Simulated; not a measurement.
**Molecular dynamics of Lu3Ga5Ni (part 1 of 6)**

- system: Lu3Ga5Ni (disordered cell, 18 atoms in the cell)
- method: DFT PBE, scalar-relativistic, plane waves, PAW, no spin polarisation

The structure derives from a Materials Project entry. It belongs to a series of runs on one base structure; here: melt, thermostat set to 2760 K. Figures and captions count atoms from 1; the log counts them from 0 in places.

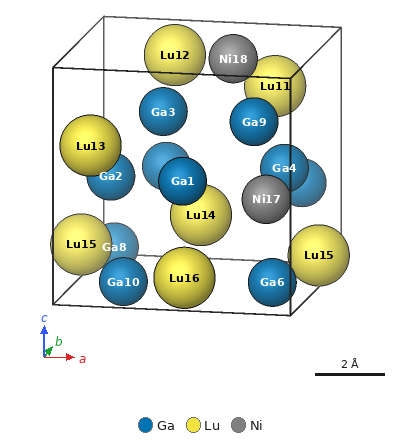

*The input geometry (spheres-only view of the cell of the calculation, seen slightly off an axis; atoms are numbered from 1 in the order of the input). An atom can appear more than once, as a periodic image.*

**Input file**
```yaml
crystal:
  lattice:
    - [7.1070916266, 0.0, 0.0]
    - [0.0, 7.1070916266, 0.0]
    - [0.0, 0.0, 7.1070916266]
  atoms:
    - { symbol: Ga, position: [0.5267665308, 0.0877916077, 0.5260746866] }
    - { symbol: Ga, position: [0.15210582, 0.4299037019, 0.4562347259] }
    - { symbol: Ga, position: [0.379844125, 0.3966450903, 0.7465271702] }
    - { symbol: Ga, position: [0.8470694225, 0.5982637095, 0.485549108] }
    - { symbol: Ga, position: [0.8544665412, 0.9124203459, 0.3568712961] }
    - { symbol: Ga, position: [0.8708822575, 0.2472939836, 0.0808544522] }
    - { symbol: Ga, position: [0.3091651431, 0.7893353983, 0.4280825631] }
    - { symbol: Ga, position: [0.0537709404, 0.9602107808, 0.0399270215] }
    - { symbol: Ga, position: [0.7813777128, 0.3063872136, 0.7415899888] }
    - { symbol: Ga, position: [0.2393412227, 0.2677361008, 0.0508193814] }
    - { symbol: Lu, position: [0.7595928523, 0.8243093389, 0.7791054753] }
    - { symbol: Lu, position: [0.3563273323, 0.7352305661, -0.0894481222] }
    - { symbol: Lu, position: [0.1417463082, 0.0776618663, 0.6608151754] }
    - { symbol: Lu, position: [0.5243267142, 0.4622390104, 0.3024728135] }
    - { symbol: Lu, position: [-0.0096572555, 0.6029584569, 0.1235543379] }
    - { symbol: Lu, position: [0.544896169, 0.0404339799, 0.1297712269] }
    - { symbol: Ni, position: [0.8451050466, 0.2489020957, 0.4295540511] }
    - { symbol: Ni, position: [0.649891157, 0.5114141186, 0.9572582369] }
basis:
  ecutwfc: 420
kpoints:
  mp_grid: { grid: [1, 1, 1] }
hamiltonian:
  xc: pbe
scf:
  occupations: { method: gaussian, width: 0.1 }
  convergence: { dr2_threshold: 1.0e-06 }
output:
  forces: true
  stress: true
  eigenvalues: true
md:
  timestep: 3.0
  n_steps: 240
  ensemble: nvt_langevin
  friction: 0.04
  temperature: 2760
  initial_velocities: maxwell_boltzmann
  seed: 147816
```

Run on 8 threads of Arm Neoverse V2, 24 GiB of memory available, shared host.

Launched with:
```bash
dft run input.yaml --threads 8 --pin off --max-ram 14336MiB --backend cpu --events-out ev --progress --plain --runs-dir out
```

**The program's output**
```
Warning: md: disabling space-group detection — thermal motion breaks the input geometry's symmetry, so no spatial operation reduces the k-mesh or symmetrises the density; time reversal is kept, so that k and −k are solved as one point where they differ and the mesh holds both, and exact exchange and, on two spinor components, a DFT+U term hold to it where the run has them: on two components no moment then forms, and a state that bears one, which a typed moment (crystal.atoms[].spin; refused beside efield: under a hybrid functional) reaches, can lie lower, under hf by electronvolts; crystal.symmetry.detect: false (a key that needs symmetry detection or time reversal refuses this as the deck is read) with time_reversal: false beside it drops time reversal too
Warning: scf.convergence.dr2_threshold = 1e-6 eV is looser than this run's default, which is 1e-7 eV or tighter. The error in the forces grows as the threshold's square root, so leave the key out unless less accurate forces are enough
Warning: output.stress: scf.convergence.dr2_threshold = 1e-6 eV is looser than the 1.8e-9 eV advised for a printed stress (1e-10 eV for each atom of the cell: 18). What an SCF threshold leaves in a stress goes as its square root, and in the free energy as the threshold itself, and one threshold admits the most on a small cell: of the crystals measured, under no hybrid functional and no lock of the moments, on runs that ended without the residual-converged pass, on stresses that held no estimate of that error, the worst erred by over 100 MPa in a component at 1e-7 eV an atom and by under 5 at 1e-10. Set scf.convergence.dr2_threshold to 1.8e-9 eV or tighter. The threshold is an SCF's pass mark: one that does not reach it within its budget of iterations ends unconverged, or closes short of it on a stop that the run arms, and scf.convergence.dr2_threshold's page says what that costs each kind of run
Engine: dft, aarch64-unknown-linux-gnu
Pseudopotentials: kind: paw
Pseudopotential: Ga, paw, valence charge 13, recommended cutoff 420 eV (normal), Ga.paw
Pseudopotential: Lu, paw, valence charge 25, recommended cutoff 420 eV (normal), Lu.paw
Pseudopotential: Ni, paw, valence charge 18, recommended cutoff 420 eV (normal), Ni.paw
Functional definition: PBE
  parameter kappa = 0.804
  parameter beta = 0.06672455060314922
  exchange = pbe_x(kappa = kappa, mu = beta*pi^2/3)
  correlation = pbe_c(beta = beta)
Crystal: 18 atoms, lattice volume = 358.985 Å³
Basis set: ecut = 420 eV, 7075 PW (Γ), exchange–correlation on 96×96×96 points (8 copies of the dense FFT grid, shifted against one another)
Bands: 190, of which v1, the nominal top of the filled ones, is band 158 counted from 1 (157 counted from 0)
Symmetry: 1 space group operations
k-points: 1
Non-local potential: Ga, projectors of the file, l = 0: 2, l = 1: 2, l = 2: 3, l = 3: 1
Non-local potential: Lu, projectors of the file, l = 0: 3, l = 1: 2, l = 2: 2, l = 3: 3
Non-local potential: Ni, projectors of the file, l = 0: 3, l = 1: 2, l = 2: 3, l = 3: 1
PAW form: soft (Blöchl's): semilocal exchange-correlation on the pseudo side does not see the compensation charge
PAW one-centre angular grid: Ga, 590 points (default); XC on 64 Gauss nodes
PAW one-centre angular grid: Lu, 590 points (default); XC on 64 Gauss nodes
PAW one-centre angular grid: Ni, 590 points (default); XC on 64 Gauss nodes
Initial density: superposition of atomic densities (neutral atoms: chi_scale 0, normalization atom), corrected by the library's trained network
Initial wavefunctions: pseudopotential atomic-orbital guess
Functional: x = pbe(κ = 0.804, μ = 0.2195149727645171), c = pbe(β = 0.06672455060314922)
SCF iter   1: F=—  HF=-137910.093278 eV  |F-HF|=—  |Δ(HF+E_count)|=         —  Δρ=1.21e-2  dr2=6.77e-1  ethr=1.77e-3  ⟨swp⟩=6.0  Hψ=820  notcnv=0  defer=7
preconditioner: auto → Resta (q_TF=auto, 2.671 Å⁻¹)  ε∞=7.0  [insulator: Δε(μ)=0.709 eV  Ē_g=13.623 eV  σ=0.100 eV  W_gap=1.00  n_scr=122 (ndim 8)  ℏωp=33.3 eV  f_vac=0.006  D(μ)=0.00/eV (n_scr^D=0)  ε∞_Penn≈7.0]
SCF iter   2: F=—  HF=-137909.979556 eV  |F-HF|=—  |Δ(HF+E_count)|=   1.14e-1  Δρ=6.71e-3  dr2=2.25e-1  ethr=2.14e-4  ⟨swp⟩=2.0  Hψ=243  notcnv=0  defer=17
SCF iter   3: F=—  HF=-137909.933461 eV  |F-HF|=—  |Δ(HF+E_count)|=   4.61e-2  Δρ=2.01e-3  dr2=1.40e-2  ethr=7.13e-5  ⟨swp⟩=3.0  Hψ=331  notcnv=0  defer=17
SCF iter   4: F=—  HF=-137909.922927 eV  |F-HF|=—  |Δ(HF+E_count)|=   1.05e-2  Δρ=1.18e-3  dr2=4.47e-3  ethr=4.43e-6  ⟨swp⟩=4.0  Hψ=422  notcnv=0  defer=17
SCF iter   5: F=—  HF=-137909.921833 eV  |F-HF|=—  |Δ(HF+E_count)|=   1.09e-3  Δρ=4.89e-4  dr2=8.37e-4  ethr=1.41e-6  ⟨swp⟩=3.0  Hψ=364  notcnv=0  defer=25
SCF iter   6: F=—  HF=-137909.921838 eV  |F-HF|=—  |Δ(HF+E_count)|=   4.82e-6  Δρ=1.78e-4  dr2=9.48e-5  ethr=2.65e-7  ⟨swp⟩=2.0  Hψ=323  notcnv=0  defer=25
SCF iter   7: F=—  HF=-137909.921815 eV  |F-HF|=—  |Δ(HF+E_count)|=   2.26e-5  Δρ=8.20e-5  dr2=2.22e-5  ethr=3.00e-8  ⟨swp⟩=3.0  Hψ=409  notcnv=0  defer=25
SCF iter   8: F=—  HF=-137909.921814 eV  |F-HF|=—  |Δ(HF+E_count)|=   1.47e-6  Δρ=4.09e-5  dr2=5.98e-6  ethr=7.02e-9  ⟨swp⟩=3.0  Hψ=343  notcnv=0  defer=25
SCF iter   9: F=—  HF=-137909.921814 eV  |F-HF|=—  |Δ(HF+E_count)|=   1.70e-7  Δρ=2.37e-5  dr2=1.79e-6  ethr=1.89e-9  ⟨swp⟩=3.0  Hψ=440  notcnv=0  defer=25
SCF iter  10: F=-137909.921813 eV  HF=-137909.921813 eV  |F-HF|=7.35e-8  |Δ(HF+E_count)|=   6.88e-7  Δρ=9.07e-6  dr2=3.06e-7  ethr=3.16e-10  ⟨swp⟩=14.0  Hψ=1437  notcnv=0
SCF 1 converged in 10 iterations: F = -137909.921813 eV  dr2 = 3.06e-7
  greatest PAW one-centre occupation: 1.001 electrons in one spin orbital (limit 2), on the Ni atom at site 16 (counted from 0), in its partial waves of l = 1
md step     0: t =     0.00 fs  T =  2606.7 K  F+E_penalty+E_count = -137909.92181298 eV  E_kin = 6.064879 eV  P_inst = 8.6489 GPa  (10 SCF iters)
Initial density: handed on by an earlier stage of this run
Initial wavefunctions: those handed on with the density
iter 1 solved again at ethr=1.31e-5 eV; its pass at ethr=3.10e-3 eV (dr2=4.15e-2 eV) is discarded
SCF iter   1: F=—  HF=-137909.826911 eV  |F-HF|=—  |Δ(HF+E_count)|=         —  Δρ=2.88e-3  dr2=4.39e-2  ethr=1.31e-5  ⟨swp⟩=3.0  Hψ=1171  notcnv=0
preconditioner: auto → Resta (q_TF=auto, 2.671 Å⁻¹)  ε∞=7.0  [insulator: Δε(μ)=0.585 eV  Ē_g=13.621 eV  σ=0.100 eV  W_gap=1.00  n_scr=122 (ndim 8)  ℏωp=33.3 eV  f_vac=0.005  D(μ)=0.00/eV (n_scr^D=0)  ε∞_Penn≈7.0]
SCF iter   2: F=—  HF=-137909.819506 eV  |F-HF|=—  |Δ(HF+E_count)|=   7.41e-3  Δρ=1.41e-3  dr2=9.12e-3  ethr=1.31e-5  ⟨swp⟩=1.0  Hψ=190  notcnv=0
SCF iter   3: F=—  HF=-137909.818161 eV  |F-HF|=—  |Δ(HF+E_count)|=   1.34e-3  Δρ=5.03e-4  dr2=5.76e-4  ethr=2.89e-6  ⟨swp⟩=2.0  Hψ=348  notcnv=0
SCF iter   4: F=—  HF=-137909.818325 eV  |F-HF|=—  |Δ(HF+E_count)|=   1.64e-4  Δρ=3.38e-4  dr2=2.96e-4  ethr=1.82e-7  ⟨swp⟩=4.0  Hψ=476  notcnv=0
SCF iter   5: F=—  HF=-137909.817951 eV  |F-HF|=—  |Δ(HF+E_count)|=   3.74e-4  Δρ=1.45e-4  dr2=5.23e-5  ethr=9.35e-8  ⟨swp⟩=4.0  Hψ=392  notcnv=0
SCF iter   6: F=—  HF=-137909.817939 eV  |F-HF|=—  |Δ(HF+E_count)|=   1.15e-5  Δρ=5.04e-5  dr2=5.96e-6  ethr=1.65e-8  ⟨swp⟩=2.0  Hψ=339  notcnv=0
SCF iter   7: F=—  HF=-137909.817940 eV  |F-HF|=—  |Δ(HF+E_count)|=   6.46e-7  Δρ=2.57e-5  dr2=1.66e-6  ethr=1.88e-9  ⟨swp⟩=4.0  Hψ=499  notcnv=0
SCF iter   8: F=-137909.817938 eV  HF=-137909.817938 eV  |F-HF|=3.17e-7  |Δ(HF+E_count)|=   1.50e-6  Δρ=8.33e-6  dr2=1.99e-7  ethr=3.16e-10  ⟨swp⟩=9.0  Hψ=1211  notcnv=0
SCF 2 converged in 8 iterations: F = -137909.817938 eV  dr2 = 1.99e-7
[... from here on the iterations of each SCF are left out, up to the last one ...]
md step     1: t =     3.00 fs  T =  2650.0 K  F+E_penalty+E_count = -137909.81793818 eV  E_kin = 6.165664 eV  P_inst = 8.6937 GPa  (8 SCF iters)
[... from here on the SCF iterations and repeated set-up lines of each step are left out, up to the last step ...]
SCF 3 converged in 8 iterations: F = -137909.638818 eV  dr2 = 7.08e-7
md step     2: t =     6.00 fs  T =  2391.4 K  F+E_penalty+E_count = -137909.63881828 eV  E_kin = 5.564088 eV  P_inst = 8.6149 GPa  (8 SCF iters)
SCF 4 converged in 9 iterations: F = -137909.434143 eV  dr2 = 8.23e-8
md step     3: t =     9.00 fs  T =  2168.9 K  F+E_penalty+E_count = -137909.43414251 eV  E_kin = 5.046368 eV  P_inst = 8.6188 GPa  (9 SCF iters)
SCF 5 converged in 8 iterations: F = -137909.198716 eV  dr2 = 5.35e-7
md step     4: t =    12.00 fs  T =  2634.8 K  F+E_penalty+E_count = -137909.19871587 eV  E_kin = 6.130407 eV  P_inst = 9.1571 GPa  (8 SCF iters)
SCF 6 converged in 6 iterations: F = -137908.912405 eV  dr2 = 4.08e-7
md step     5: t =    15.00 fs  T =  3028.2 K  F+E_penalty+E_count = -137908.91240539 eV  E_kin = 7.045590 eV  P_inst = 9.6752 GPa  (6 SCF iters)
SCF 7 converged in 6 iterations: F = -137908.611883 eV  dr2 = 7.50e-7
md step     6: t =    18.00 fs  T =  2716.5 K  F+E_penalty+E_count = -137908.61188291 eV  E_kin = 6.320368 eV  P_inst = 9.7079 GPa  (6 SCF iters)
SCF 8 converged in 6 iterations: F = -137908.333051 eV  dr2 = 5.88e-7
md step     7: t =    21.00 fs  T =  2037.0 K  F+E_penalty+E_count = -137908.33305064 eV  E_kin = 4.739365 eV  P_inst = 9.4989 GPa  (6 SCF iters)
SCF 9 converged in 6 iterations: F = -137908.057558 eV  dr2 = 5.14e-7
md step     8: t =    24.00 fs  T =  2772.7 K  F+E_penalty+E_count = -137908.05755751 eV  E_kin = 6.451216 eV  P_inst = 10.2930 GPa  (6 SCF iters)
SCF 10 converged in 6 iterations: F = -137907.795866 eV  dr2 = 9.94e-7
md step     9: t =    27.00 fs  T =  2676.5 K  F+E_penalty+E_count = -137907.79586642 eV  E_kin = 6.227359 eV  P_inst = 10.4825 GPa  (6 SCF iters)
SCF 11 converged in 8 iterations: F = -137907.497123 eV  dr2 = 1.64e-7
md step    10: t =    30.00 fs  T =  2999.8 K  F+E_penalty+E_count = -137907.49712307 eV  E_kin = 6.979580 eV  P_inst = 11.0152 GPa  (8 SCF iters)
SCF 12 converged in 6 iterations: F = -137907.157399 eV  dr2 = 7.76e-7
md step    11: t =    33.00 fs  T =  2742.2 K  F+E_penalty+E_count = -137907.15739871 eV  E_kin = 6.380214 eV  P_inst = 11.1795 GPa  (6 SCF iters)
SCF 13 converged in 7 iterations: F = -137906.850168 eV  dr2 = 1.20e-7
md step    12: t =    36.00 fs  T =  2887.4 K  F+E_penalty+E_count = -137906.85016752 eV  E_kin = 6.717971 eV  P_inst = 11.5686 GPa  (7 SCF iters)
SCF 14 converged in 7 iterations: F = -137906.547626 eV  dr2 = 2.81e-7
md step    13: t =    39.00 fs  T =  2689.3 K  F+E_penalty+E_count = -137906.54762648 eV  E_kin = 6.257036 eV  P_inst = 11.7281 GPa  (7 SCF iters)
SCF 15 converged in 6 iterations: F = -137906.305684 eV  dr2 = 3.96e-7
md step    14: t =    42.00 fs  T =  2606.6 K  F+E_penalty+E_count = -137906.30568437 eV  E_kin = 6.064812 eV  P_inst = 11.8957 GPa  (6 SCF iters)
SCF 16 converged in 6 iterations: F = -137906.207735 eV  dr2 = 6.50e-7
md step    15: t =    45.00 fs  T =  2078.2 K  F+E_penalty+E_count = -137906.20773497 eV  E_kin = 4.835244 eV  P_inst = 11.5675 GPa  (6 SCF iters)
SCF 17 converged in 6 iterations: F = -137906.210398 eV  dr2 = 6.90e-7
md step    16: t =    48.00 fs  T =  2015.5 K  F+E_penalty+E_count = -137906.21039809 eV  E_kin = 4.689463 eV  P_inst = 11.4442 GPa  (6 SCF iters)
SCF 18 converged in 7 iterations: F = -137906.290217 eV  dr2 = 3.21e-7
md step    17: t =    51.00 fs  T =  2173.4 K  F+E_penalty+E_count = -137906.29021738 eV  E_kin = 5.056766 eV  P_inst = 11.4018 GPa  (7 SCF iters)
SCF 19 converged in 6 iterations: F = -137906.412017 eV  dr2 = 5.72e-7
md step    18: t =    54.00 fs  T =  2290.4 K  F+E_penalty+E_count = -137906.41201732 eV  E_kin = 5.329129 eV  P_inst = 11.3111 GPa  (6 SCF iters)
SCF 20 converged in 6 iterations: F = -137906.558705 eV  dr2 = 4.40e-7
md step    19: t =    57.00 fs  T =  2170.8 K  F+E_penalty+E_count = -137906.55870507 eV  E_kin = 5.050849 eV  P_inst = 11.0521 GPa  (6 SCF iters)
SCF 21 converged in 8 iterations: F = -137906.703461 eV  dr2 = 8.82e-7
md step    20: t =    60.00 fs  T =  2324.3 K  F+E_penalty+E_count = -137906.70346111 eV  E_kin = 5.408018 eV  P_inst = 10.9894 GPa  (8 SCF iters)
SCF 22 converged in 6 iterations: F = -137906.777922 eV  dr2 = 5.79e-7
md step    21: t =    63.00 fs  T =  2186.7 K  F+E_penalty+E_count = -137906.77792175 eV  E_kin = 5.087673 eV  P_inst = 10.8181 GPa  (6 SCF iters)
SCF 23 converged in 6 iterations: F = -137906.843571 eV  dr2 = 8.03e-7
md step    22: t =    66.00 fs  T =  2248.7 K  F+E_penalty+E_count = -137906.84357125 eV  E_kin = 5.232044 eV  P_inst = 10.8105 GPa  (6 SCF iters)
SCF 24 converged in 6 iterations: F = -137906.938477 eV  dr2 = 9.01e-7
md step    23: t =    69.00 fs  T =  2759.4 K  F+E_penalty+E_count = -137906.93847675 eV  E_kin = 6.420250 eV  P_inst = 11.0857 GPa  (6 SCF iters)
SCF 25 converged in 7 iterations: F = -137906.961116 eV  dr2 = 2.14e-7
md step    24: t =    72.00 fs  T =  2521.3 K  F+E_penalty+E_count = -137906.96111628 eV  E_kin = 5.866327 eV  P_inst = 10.9210 GPa  (7 SCF iters)
SCF 26 converged in 6 iterations: F = -137906.885873 eV  dr2 = 9.98e-7
md step    25: t =    75.00 fs  T =  2908.0 K  F+E_penalty+E_count = -137906.88587345 eV  E_kin = 6.765889 eV  P_inst = 11.2862 GPa  (6 SCF iters)
SCF 27 converged in 6 iterations: F = -137906.797630 eV  dr2 = 8.95e-7
md step    26: t =    78.00 fs  T =  3670.0 K  F+E_penalty+E_count = -137906.79762996 eV  E_kin = 8.538961 eV  P_inst = 11.9001 GPa  (6 SCF iters)
SCF 28 converged in 6 iterations: F = -137906.725908 eV  dr2 = 4.26e-7
md step    27: t =    81.00 fs  T =  4118.4 K  F+E_penalty+E_count = -137906.72590822 eV  E_kin = 9.582259 eV  P_inst = 12.2517 GPa  (6 SCF iters)
SCF 29 converged in 7 iterations: F = -137906.592265 eV  dr2 = 1.82e-7
md step    28: t =    84.00 fs  T =  4148.2 K  F+E_penalty+E_count = -137906.59226491 eV  E_kin = 9.651647 eV  P_inst = 12.3817 GPa  (7 SCF iters)
SCF 30 converged in 6 iterations: F = -137906.362115 eV  dr2 = 6.56e-7
md step    29: t =    87.00 fs  T =  4068.4 K  F+E_penalty+E_count = -137906.36211497 eV  E_kin = 9.465967 eV  P_inst = 12.5716 GPa  (6 SCF iters)
SCF 31 converged in 9 iterations: F = -137906.068637 eV  dr2 = 1.00e-7
md step    30: t =    90.00 fs  T =  3684.0 K  F+E_penalty+E_count = -137906.06863741 eV  E_kin = 8.571477 eV  P_inst = 12.6209 GPa  (9 SCF iters)
SCF 32 converged in 6 iterations: F = -137905.742848 eV  dr2 = 6.22e-7
md step    31: t =    93.00 fs  T =  3484.6 K  F+E_penalty+E_count = -137905.74284841 eV  E_kin = 8.107606 eV  P_inst = 12.8335 GPa  (6 SCF iters)
SCF 33 converged in 6 iterations: F = -137905.420948 eV  dr2 = 3.61e-7
md step    32: t =    96.00 fs  T =  3080.9 K  F+E_penalty+E_count = -137905.42094840 eV  E_kin = 7.168366 eV  P_inst = 12.8981 GPa  (6 SCF iters)
SCF 34 converged in 6 iterations: F = -137905.138185 eV  dr2 = 7.82e-7
md step    33: t =    99.00 fs  T =  2525.7 K  F+E_penalty+E_count = -137905.13818549 eV  E_kin = 5.876485 eV  P_inst = 12.8175 GPa  (6 SCF iters)
SCF 35 converged in 6 iterations: F = -137904.890599 eV  dr2 = 9.38e-7
md step    34: t =   102.00 fs  T =  2740.5 K  F+E_penalty+E_count = -137904.89059908 eV  E_kin = 6.376228 eV  P_inst = 13.2318 GPa  (6 SCF iters)
SCF 36 converged in 7 iterations: F = -137904.668187 eV  dr2 = 2.30e-7
md step    35: t =   105.00 fs  T =  3072.1 K  F+E_penalty+E_count = -137904.66818739 eV  E_kin = 7.147735 eV  P_inst = 13.6654 GPa  (7 SCF iters)
SCF 37 converged in 6 iterations: F = -137904.428006 eV  dr2 = 5.63e-7
md step    36: t =   108.00 fs  T =  2132.1 K  F+E_penalty+E_count = -137904.42800599 eV  E_kin = 4.960645 eV  P_inst = 13.2382 GPa  (6 SCF iters)
SCF 38 converged in 7 iterations: F = -137904.266658 eV  dr2 = 3.86e-7
md step    37: t =   111.00 fs  T =  2401.3 K  F+E_penalty+E_count = -137904.26665834 eV  E_kin = 5.587084 eV  P_inst = 13.6066 GPa  (7 SCF iters)
SCF 39 converged in 7 iterations: F = -137904.222816 eV  dr2 = 6.82e-7
```

The PBE dynamics run behind this (18 atoms in its input) took 6.1 min of wall time on 8 threads of Arm Neoverse V2. The machine was shared with other jobs. The program was a development build.
